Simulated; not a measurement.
# P vacancy in AlP: how the atoms around it move

A P vacancy in AlP, a crystal with space group F4̄3m: charge state +3, in a supercell of 53 atoms. The atoms were relaxed with r²SCAN.

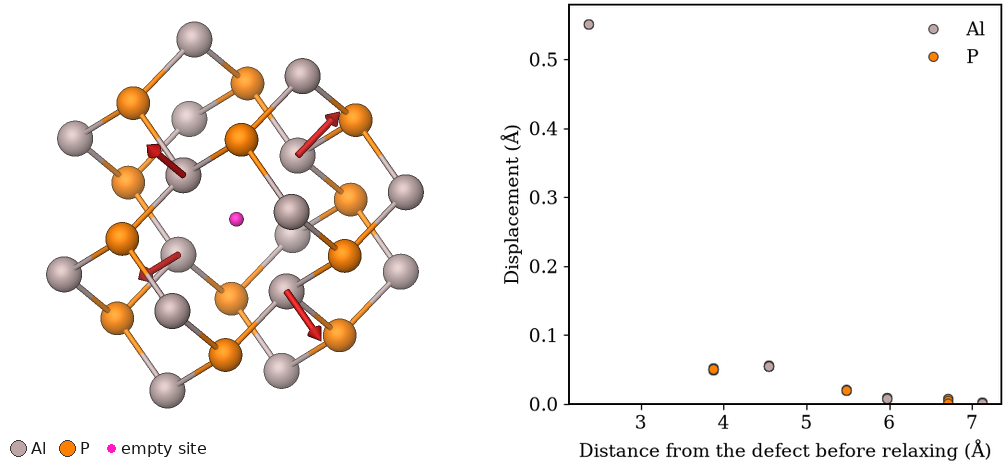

Left: the surroundings of the defect before relaxing, with arrows 3 times as long as the displacements. Right: how far each atom moves.

The nearest neighbours of the empty site are four Al. Their distance from it grows from 2.37 to 2.92 Å on average. The largest displacement is 0.55 Å; beyond 5.8 Å, half the shortest distance between a defect and its periodic image, no atom moves by more than 0.01 Å.

The run (relaxation of atoms, r2SCAN, Al27P26, 53 atoms, charge +3, k-mesh 2×2×2, cutoff 500 eV) took 4.1 min on 4 threads of Arm Neoverse V2, shared host.
